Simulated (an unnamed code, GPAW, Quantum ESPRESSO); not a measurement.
# Bands by layer and vacuum level of monolayer HgIBr, part 2 of 9

How far below the vacuum do the levels of monolayer HgIBr lie, and where along the normal do they sit? Spin–orbit coupling is left out of the bands unless a step names it.

unnamed code, Quantum ESPRESSO 7.5 and GPAW 26.7.0; DFT, LDA, plane-wave PAW, default files, scalar-relativistic (the session's first sound run).

So far, gap on the k-mesh (eV): step 2 (the crystal that the slab is cut from) 2.06.

## Step 3: Relaxation

System of this step: HgIBr. The cell holds 3 atoms: 1 I, 1 Hg and 1 Br. Its edges and angles: a = 4.363 Å, b = 4.363 Å, c = 18.401 Å, α = 90.0°, β = 90.0°, γ = 70.5°. It derives from HgIBr. How the cell was made: sheets cut from a layered crystal; 1 sheet. Regions: L1, 1 atom (1 I); L2, 1 atom (1 Hg); L3, 1 atom (1 Br). Vacuum lies along c.

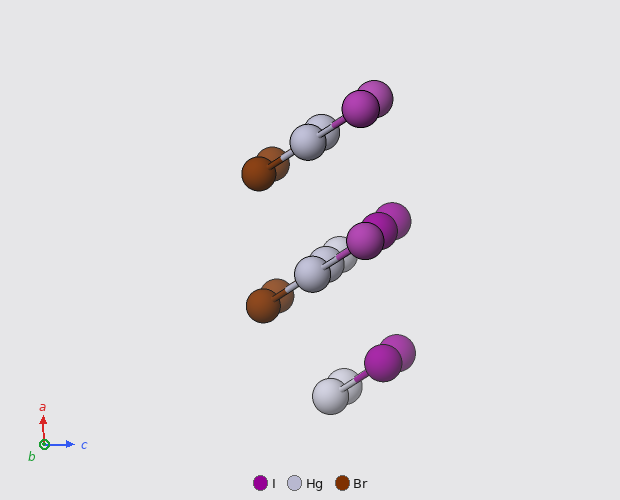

The cell of this step (iodine purple, mercury light grey, bromine brown). 2×2×1 cells are drawn. Some periodic images of atoms are drawn too.

The cut or typed positions aren't at rest, and spectra shift with geometry, so the relaxation comes first. A dipole correction cancels the field between unlike faces. A dispersion term is on. Its parameters are those fitted for PBE, a rough choice beside LDA, which binds strongly by itself.

Input file input.yaml:

```yaml
crystal:
  lattice:
    - [4.363001512, 0.0, 0.0]
    - [1.456548428, 4.112693627, 0.0]
    - [0.0, 0.0, 18.4009342896]
  atoms:
    - { symbol: I, position: [0.10549655, 0.10549655, 0.592412] }
    - { symbol: Hg, position: [0.82972436, 0.82972436, 0.497001237] }
    - { symbol: Br, position: [0.56817029, 0.56817029, 0.407588] }
kpoints:
  mp_grid: { grid: [6, 6, 1] }
scf:
  occupations: { method: fermi_dirac, width: 0.02 }
  n_extra_bands: 8
hamiltonian:
  xc: lda
  pseudopotentials: { kind: paw }
  dispersion: d3bj
output:
  forces: true
  write_potential: true
  volumetric_format: []
efield:
  axis: 3
  dipole_correction: true
relax:
  f_tol: 0.03
  max_steps: 45
```

On the command line:

```sh
$ dft run input.yaml --threads 8 --pin off --max-ram 14336MiB --backend cpu --events-out ev --progress --plain --runs-dir out
```

Numbers of over 12 decimals in the logs are rounded to 6 here.

Log:

```text
Warning: the engine holds no damping parameters fitted to this dispersion correction and functional, so the run takes those fitted to pbe (hamiltonian.dispersion, under Limitations)
[...]
Crystal: 3 atoms, lattice volume = 330.181 Å³
Basis set: ecut = 420 eV, 6475 PW (Γ)
Bands: 30, of which v1, the nominal top of the filled ones, is band 22 counted from 1 (21 counted from 0)
Symmetry: 2 space group operations
[...]
k-points: 13 of 36 (time reversal used)
[...]
SCF iter   1: F=—  HF=-23573.362266 eV  |F-HF|=—  |Δ(HF+E_count)|=         —  Δρ=2.54e-3  dr2=1.54e-2  ethr=1.77e-3  p=0.063 e·Å  D=3.46e-2 V/Å  ΔV_dip=-0.64 eV  dr2_dipole=1.03e-3  V_vac-E_F(+/−)=5.38/6.02 eV  ⟨swp⟩=10.2  Hψ=2370  notcnv=0  defer=2
efield: sawtooth ramp at fractional position 0.9500 (placed from the atoms, in the widest stretch of the axis that holds none; the zero of the levels goes with the place), width 0.1000; the density the first Hamiltonian is built on has a dipole p = 0.063 e·Å; the dipole correction subtracts the counter field D = 3.46e-2 V/Å, which shifts the + side's vacuum level by -0.64 eV against the − side's; the planar-averaged density in the ramp window peaks in size at 1.3e-5 e/Å³
[...]
SCF iter   2: F=—  HF=-23573.362369 eV  |F-HF|=—  |Δ(HF+E_count)|=   1.04e-4  Δρ=1.35e-3  dr2=9.77e-3  ethr=3.51e-5  p=0.046 e·Å  D=2.51e-2 V/Å  ΔV_dip=-0.46 eV  dr2_dipole=1.29e-3  V_vac-E_F(+/−)=5.40/5.87 eV  ⟨swp⟩=3.2  Hψ=788  notcnv=0  defer=36
[...]
SCF iter   6: F=-23573.360234 eV  HF=-23573.360234 eV  |F-HF|=3.19e-8  |Δ(HF+E_count)|=   2.34e-6  Δρ=2.13e-5  dr2=1.87e-6  ethr=5.11e-8  p=0.057 e·Å  D=3.15e-2 V/Å  ΔV_dip=-0.58 eV  dr2_dipole=1.28e-7  V_vac-E_F(+/−)=5.31/5.88 eV  ⟨swp⟩=11.8  Hψ=3293  notcnv=0
SCF 1 converged in 6 iterations: F = -23573.360234 eV  dr2 = 1.87e-6
[...]
relax step   1: F+E_penalty+E_count = -23573.36023414 eV  Δ(F+E_penalty+E_count) = +0.000e0 eV  max|allowed force component| = 5.479e-1 eV/Å  Δτ_max = 0.0000 Å  (6 SCF iters, dr2 threshold 2.25e-5 eV, accepted)
[...]
iter 1 solved again at ethr=6.46e-5 eV; its pass at ethr=3.10e-3 eV (dr2=2.84e-2 eV) is discarded
SCF iter   1: F=—  HF=-23573.437175 eV  |F-HF|=—  |Δ(HF+E_count)|=         —  Δρ=3.89e-3  dr2=3.08e-2  ethr=6.46e-5  p=0.057 e·Å  D=3.15e-2 V/Å  ΔV_dip=-0.58 eV  dr2_dipole=2.76e-4  V_vac-E_F(+/−)=5.16/5.74 eV  ⟨swp⟩=2.2  Hψ=2035  notcnv=0  defer=38
efield: sawtooth ramp at fractional position 0.9500 (handed on by an earlier solve), width 0.1000; the density the first Hamiltonian is built on has a dipole p = 0.057 e·Å; the dipole correction subtracts the counter field D = 3.15e-2 V/Å, which shifts the + side's vacuum level by -0.58 eV against the − side's; the planar-averaged density in the ramp window peaks in size at 5.5e-6 e/Å³
[...]
SCF iter   2: F=—  HF=-23573.428713 eV  |F-HF|=—  |Δ(HF+E_count)|=   8.46e-3  Δρ=1.78e-3  dr2=5.80e-3  ethr=6.46e-5  p=0.048 e·Å  D=2.61e-2 V/Å  ΔV_dip=-0.48 eV  dr2_dipole=2.36e-5  V_vac-E_F(+/−)=5.18/5.66 eV  ⟨swp⟩=2.5  Hψ=535  notcnv=0  defer=38
[...]
SCF iter   5: F=-23573.427352 eV  HF=-23573.427355 eV  |F-HF|=3.05e-6  |Δ(HF+E_count)|=   4.72e-5  Δρ=6.29e-5  dr2=1.39e-5  ethr=4.26e-8  p=0.047 e·Å  D=2.58e-2 V/Å  ΔV_dip=-0.48 eV  dr2_dipole=6.20e-7  V_vac-E_F(+/−)=5.21/5.69 eV  ⟨swp⟩=11.2  Hψ=3165  notcnv=0
SCF 2 converged in 5 iterations: F = -23573.427352 eV  dr2 = 1.39e-5
  Residual-converged pass: ⟨swp⟩=1.1  Hψ=443  notcnv=0  max |occ|·‖R‖ = 7.0e-9 eV (tolerance 1.0e-8 eV)  dr2=1.39e-5  dr2_onsite=1.01e-6  max |Δocc| = 0.0e0
relax step   2: F+E_penalty+E_count = -23573.42735191 eV  Δ(F+E_penalty+E_count) = -6.712e-2 eV  max|allowed force component| = 2.375e-1 eV/Å  Δτ_max = 0.1949 Å  (5 SCF iters, dr2 threshold 1.88e-5 eV, accepted)
SCF iter   1: F=—  HF=-23573.436405 eV  |F-HF|=—  |Δ(HF+E_count)|=         —  Δρ=6.90e-4  dr2=1.21e-3  ethr=1.06e-5  p=0.047 e·Å  D=2.58e-2 V/Å  ΔV_dip=-0.48 eV  dr2_dipole=6.37e-5  V_vac-E_F(+/−)=5.25/5.73 eV  ⟨swp⟩=5.2  Hψ=1283  notcnv=0  defer=37
[...]
SCF iter   5: F=-23573.435937 eV  HF=-23573.435937 eV  |F-HF|=2.56e-8  |Δ(HF+E_count)|=   1.02e-7  Δρ=8.98e-6  dr2=2.08e-7  ethr=8.01e-9  p=0.050 e·Å  D=2.74e-2 V/Å  ΔV_dip=-0.50 eV  dr2_dipole=8.30e-10  V_vac-E_F(+/−)=5.25/5.76 eV  ⟨swp⟩=11.2  Hψ=2803  notcnv=0
SCF 3 converged in 5 iterations: F = -23573.435937 eV  dr2 = 2.08e-7
[...]
relax step   3: F+E_penalty+E_count = -23573.43593707 eV  Δ(F+E_penalty+E_count) = -8.585e-3 eV  max|allowed force component| = 1.000e-1 eV/Å  Δτ_max = 0.0244 Å  (5 SCF iters, dr2 threshold 3.52e-6 eV, accepted)
[...]
relax step   4: F+E_penalty+E_count = -23573.43978335 eV  Δ(F+E_penalty+E_count) = -3.846e-3 eV  max|allowed force component| = 7.258e-3 eV/Å  Δτ_max = 0.0506 Å  (5 SCF iters, dr2 threshold 1.78e-6 eV, accepted)
[...]
SCF iter   3: F=-23573.439784 eV  HF=-23573.439784 eV  |F-HF|=8.31e-9  |Δ(HF+E_count)|=   9.13e-8  Δρ=5.48e-6  dr2=9.22e-8  ethr=2.27e-10  p=0.050 e·Å  D=2.75e-2 V/Å  ΔV_dip=-0.51 eV  dr2_dipole=6.66e-9  V_vac-E_F(+/−)=5.30/5.80 eV  ⟨swp⟩=8.8  Hψ=2523  notcnv=0
SCF 5 converged in 3 iterations: F = -23573.439784 eV  dr2 = 9.22e-8
relax step   5: F+E_penalty+E_count = -23573.43978434 eV  Δ(F+E_penalty+E_count) = -9.910e-7 eV  max|allowed force component| = 7.344e-3 eV/Å  Δτ_max = 0.0000 Å  (3 SCF iters, accepted)
NSCF: frozen V_eff on 13 k-points
the band table was solved once a step of the walk had ended and its energy, with any forces and stress, was formed, with the checks that follow a solve (2834 applications of the Hamiltonian). They found nothing against the state; the energy, forces and stress were not computed again (output.eigenvalues in the input reference)
WARN: The output density's exchange-correlation potential varies sharply where the density is thin. Do not read a vacuum level from v_tot or v_xc, or from such a field of the output density. On a cell that repeats whose density bears no net charge and no dipole along the vacuum's axis use v_es (v_loc + v_h of the components); under efield.dipole_correction with no amplitude use v_es + v_field, which holds any externa [...]
SCF converged after 3 iterations
Free energy (F): -23573.439784 eV
[...]
Internal energy: -23573.439784 eV  (E = F + TS)
E sigma→0 (E₀):  -23573.439784 eV
Fermi energy:    -1.912255 eV
Dipole field:    D = 0.027606 V/Å  (p = 0.050373 e·Å, saw-weighted, corrected)
Work function:   Φ+ = 5.2953 eV   Φ− = 5.8033 eV
Levels:          The Fermi level and band energies are counted from a zero that moves with the ramp; work functions are not
[...]
--- Forces (eV/Å), atoms counted from 1 ---
  atom   1  I      0.00733260     0.00518197     0.00304642
  atom   2  Hg    -0.00279323    -0.00197399    -0.00543434
  atom   3  Br    -0.00457487    -0.00323308     0.00346105
  max |Σ_I F_I| component: 1.07e-3 eV/Å
--- Band table (eV; the first three rows and the last of 13) ---
  k-point 0: bands = [... 18 lower, -3.8161, -3.7916, -3.3732, -3.2486, -0.6936, 1.0765, 1.9533, 2.9530, ... 4 higher]
  k-point 1: bands = [... 18 lower, -4.2317, -3.7686, -3.6448, -3.2188, -0.4236, 1.4845, 2.2464, 3.1524, ... 4 higher]
  k-point 2: bands = [... 18 lower, -5.0836, -3.8755, -3.5379, -3.1829, -0.3488, 1.6774, 3.0680, 3.9160, ... 4 higher]
  k-point 12: bands = [... 18 lower, -5.1605, -4.5763, -3.6063, -3.4596, -0.5129, 1.8043, 3.4928, 3.8479, ... 4 higher]
--- Relaxed structure (5 steps of the walk, 5 accepted, 0 SCFs on fresh bases) ---
  F+E_penalty+E_count = -23573.43978434 eV   max|allowed force component| = 7.344e-3 eV/Å
  atoms:
    - { symbol: I, position: [0.125509, 0.125509, 0.581454] }
    - { symbol: Hg, position: [0.829051, 0.829051, 0.496984] }
    - { symbol: Br, position: [0.548831, 0.548831, 0.418563] }
```

It took 5.2 s on 8 threads of Arm Neoverse V2, shared host; peak memory 0.78 GiB; 37 s of CPU time.

Relaxation path:

| step | energy less that of the first step (eV) | largest force component (eV/Å) |
| --- | --- | --- |
| 1 | 0.0000 | 0.5479 |
| 2 | -0.0671 | 0.2375 |
| 3 | -0.0757 | 0.1000 |
| 4 | -0.0795 | 0.0073 |
| 5 | -0.0795 | 0.0073 |

Forces are held to the 2 operations that the run works with; a distortion that breaks them can't arise in this run.

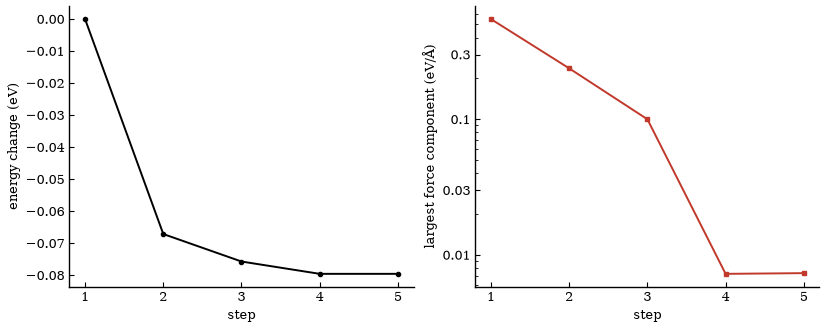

Energy and largest force along the relaxation.

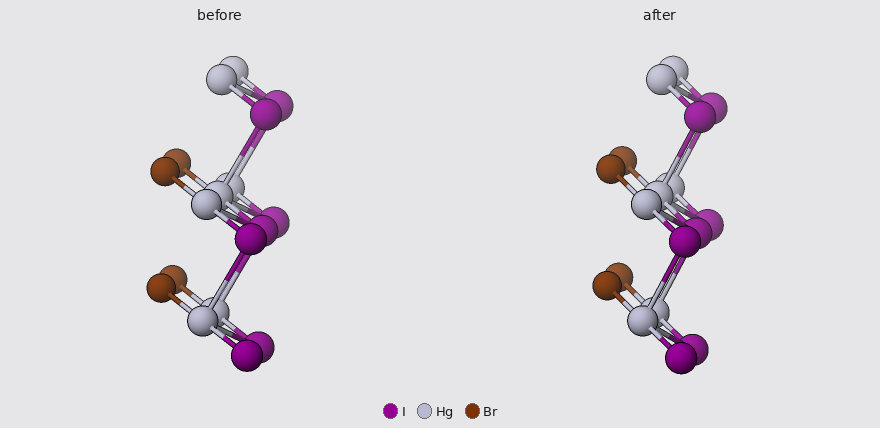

The structure before and after the relaxation, drawn at the same scale.

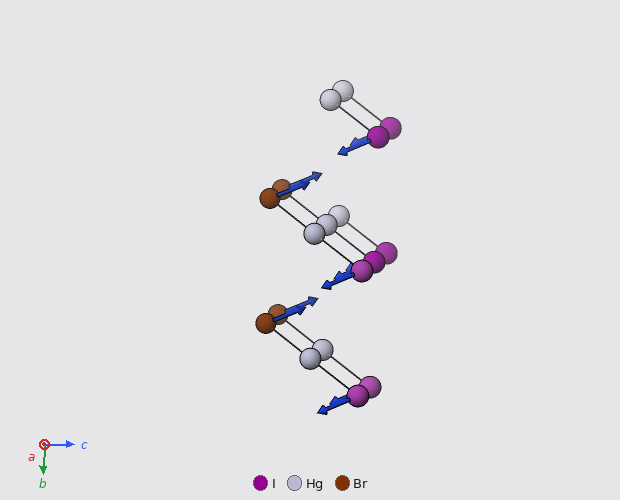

Displacements in the relaxation, exaggerated; the longest in the cell stands for 0.25 Å. 2×2×1 cells are drawn. Some periodic images of atoms are drawn too.

The atoms that moved most (Å):

| atom | dx | dy | dz | length |
| --- | --- | --- | --- | --- |
| I1 | 0.116 | 0.082 | -0.202 | 0.247 |
| Br3 | -0.113 | -0.080 | 0.202 | 0.244 |

The relaxed structure:

```xyz
3
Lattice="4.3630 0.0000 0.0000 1.4565 4.1127 0.0000 0.0000 0.0000 18.4009" Properties=species:S:1:pos:R:3
I     0.7304    0.5162   10.6993
Hg    4.8247    3.4096    9.1450
Br    3.1939    2.2572    7.7020
```

This step gave:

```
free energy                                                         : -23573.4398 eV
Fermi energy                                                        : -1.912 eV
symmetry operations                                                 : 2
gap on the k-mesh                                                   : 2.460 eV
ionisation potential, upper face                                    : 6.537 eV
upper vacuum level less the lowest empty level (Kohn–Sham affinity) : 4.077 eV
ionisation potential, lower face                                    : 7.044 eV
```

The relaxation ends 27 meV an atom lower, with a largest force component of 0.0073 eV/Å.

## Step 4: Layer-resolved bands, DOS and potential

The main run: bands along the zone's path, the projected DOS and the planar potential.

Input file input.yaml:

```yaml
crystal:
  lattice:
    - [4.3630015119, 0.0, 0.0]
    - [1.456548428, 4.1126936271, 0.0]
    - [0.0, 0.0, 18.4009342896]
  atoms:
    - { symbol: I, position: [0.1255092868, 0.1255092868, 0.5814540468] }
    - { symbol: Hg, position: [0.8290508906, 0.8290508906, 0.4969841536] }
    - { symbol: Br, position: [0.5488310226, 0.5488310226, 0.4185630366] }
kpoints:
  mp_grid: { grid: [6, 6, 1] }
scf:
  occupations: { method: fermi_dirac, width: 0.02 }
  n_extra_bands: 8
hamiltonian:
  xc: lda
  pseudopotentials: { kind: paw }
output:
  forces: true
  write_potential: true
  volumetric_format: []
  efg: { contact_densities: true }
  dos:
    projected: true
    de: 0.05
    e_range: [-30, 12]
    method: { smearing: { sigma: 0.12, scheme: gaussian } }
  eigenstates:
    kpoints:
      - [0.5, 0.0, 0.0]
      - [0.45833333, 0.0, 0.0]
      - [0.41666667, 0.0, 0.0]
      - [0.375, 0.0, 0.0]
      - [0.33333333, 0.0, 0.0]
      - [0.29166667, 0.0, 0.0]
      # [... 38 more points ...]
      - [0.05, -0.05, 0.0]
      - [0.025, -0.025, 0.0]
    e_range: [-8.0, 6.0]
    unfold:
      supercell_matrix: [[1, 0, 0], [0, 1, 0], [0, 0, 1]]
      layers:
        axis: 3
        edges: [0.190208, 0.429941, 0.452295, 0.547705, 0.570059, 0.809792]
efield:
  axis: 3
  dipole_correction: true
```

Log:

```text
[...]
Crystal: 3 atoms, lattice volume = 330.181 Å³
Basis set: ecut = 420 eV, 6475 PW (Γ)
Bands: 30, of which v1, the nominal top of the filled ones, is band 22 counted from 1 (21 counted from 0)
Symmetry: 2 space group operations
[...]
k-points: 13 of 36 (time reversal used)
[...]
SCF iter   1: F=—  HF=-23572.861390 eV  |F-HF|=—  |Δ(HF+E_count)|=         —  Δρ=2.52e-3  dr2=1.24e-2  ethr=1.77e-3  p=0.054 e·Å  D=2.95e-2 V/Å  ΔV_dip=-0.54 eV  dr2_dipole=5.65e-4  V_vac-E_F(+/−)=5.39/5.93 eV  ⟨swp⟩=10.7  Hψ=2442  notcnv=0  defer=3
[...]
SCF iter   7: F=-23572.861586 eV  HF=-23572.861586 eV  |F-HF|=5.33e-8  |Δ(HF+E_count)|=   7.40e-7  Δρ=5.66e-6  dr2=8.83e-8  ethr=2.27e-10  p=0.050 e·Å  D=2.75e-2 V/Å  ΔV_dip=-0.51 eV  dr2_dipole=8.87e-11  V_vac-E_F(+/−)=5.30/5.80 eV  ⟨swp⟩=17.6  Hψ=3505  notcnv=0
SCF 1 converged in 7 iterations: F = -23572.861586 eV  dr2 = 8.83e-8
[...]
efield: sawtooth ramp at fractional position 0.9500 (kept from the solve that this one continues, or follows in the run), width 0.1000; the density the first Hamiltonian is built on has a dipole p = 0.050 e·Å; the dipole correction subtracts the counter field D = 2.75e-2 V/Å, which shifts the + side's vacuum level by -0.51 eV against the − side's; the planar-averaged density in the ramp window peaks in size at 6.9e-6 e/Å³
[...]
SCF converged after 7 iterations
Free energy (F): -23572.861586 eV
[...]
Internal energy: -23572.861586 eV  (E = F + TS)
E sigma→0 (E₀):  -23572.861586 eV
Fermi energy:    -1.912327 eV
Dipole field:    D = 0.027525 V/Å  (p = 0.050224 e·Å, saw-weighted, corrected)
Work function:   Φ+ = 5.2962 eV   Φ− = 5.8027 eV
[...]
--- Forces (eV/Å), atoms counted from 1 ---
  atom   1  I      0.00242373     0.00171286     0.07017585
  atom   2  Hg    -0.00298171    -0.00210718    -0.00928563
  atom   3  Br     0.00058649     0.00041448    -0.05982299
  max |Σ_I F_I| component: 1.07e-3 eV/Å
[...]
atom   1  I  V_zz =   +67.466396   η = 0.1266   by run symmetry: allowed
            electrostatic potential = -8878.014543 V   contact ρ = 1597665.824392 e/Å³
  atom   2  Hg V_zz =   -39.731335   η = 0.1441   by run symmetry: allowed
            electrostatic potential = -16776.831331 V   contact ρ = 14075346.801011 e/Å³
  atom   3  Br V_zz =   +47.544431   η = 0.1123   by run symmetry: allowed
            electrostatic potential = -4899.051121 V   contact ρ = 291870.461443 e/Å³
--- Band table (eV; the first three rows and the last of 13) ---
  k-point 0: bands = [... 18 lower, -3.8161, -3.7916, -3.3733, -3.2487, -0.6936, 1.0765, 1.9533, 2.9530, ... 4 higher]
  k-point 1: bands = [... 18 lower, -4.2318, -3.7687, -3.6449, -3.2189, -0.4236, 1.4845, 2.2463, 3.1524, ... 4 higher]
  k-point 2: bands = [... 18 lower, -5.0837, -3.8756, -3.5380, -3.1830, -0.3488, 1.6774, 3.0680, 3.9159, ... 4 higher]
  k-point 12: bands = [... 18 lower, -5.1606, -4.5764, -3.6064, -3.4597, -0.5129, 1.8042, 3.4928, 3.8478, ... 4 higher]
```

Run time: 7.1 s. Hardware: 8 threads; peak memory 0.96 GiB; 50 s of CPU time.

This step gave:

| Item | Value |
| --- | --- |
| free energy | -23572.8616 eV |
| share of occupied states in no projected shell | 0.0079 of the occupied states in the window |

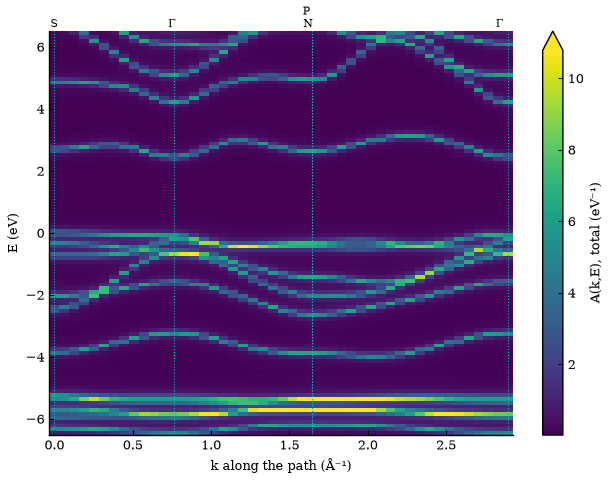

A(k,E), total over k along the path and E. Zero: valence-band maximum.

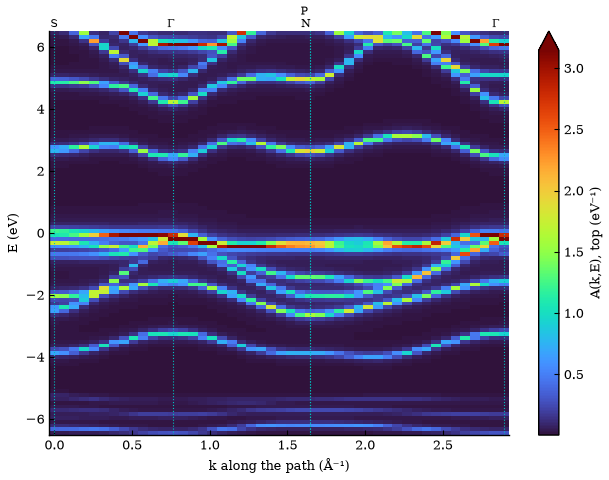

A(k,E), top over k along the path and E. Zero: valence-band maximum.

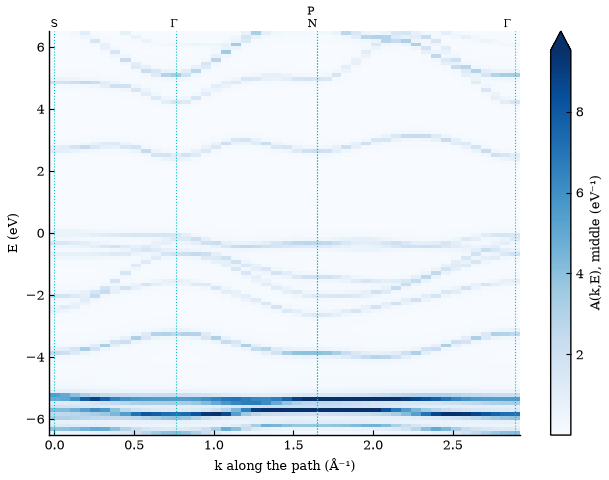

A(k,E), middle over k along the path and E. Zero: valence-band maximum.

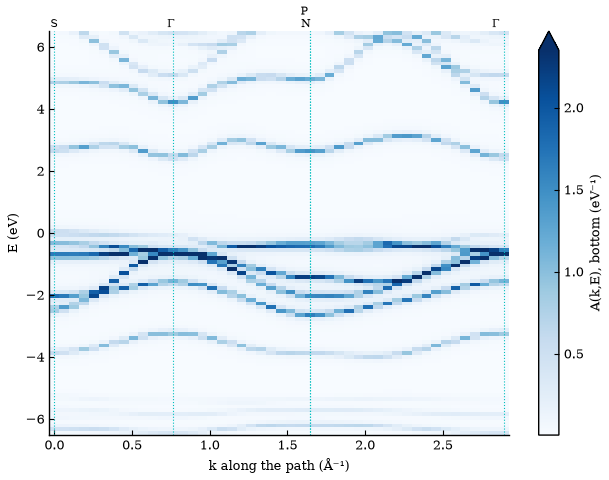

A(k,E), bottom over k along the path and E. Zero: valence-band maximum.

(Continued in part 3 of 9.)

[Logs are printed without paths, hosts, clocks, repeated set-up lines and the standing remarks that a program may print on its own settings, such as how far it seeks lower states.]

[Hosts, paths, dates, database ids (printed as entryN), source tags and the programs' standing remarks are cut or masked in the printed files.]

[Maps of the electrostatic potential energy from the unnamed code leave out the sawtooth potential of an applied field or a dipole correction, so their vacuum need not be flat; work functions include it.]
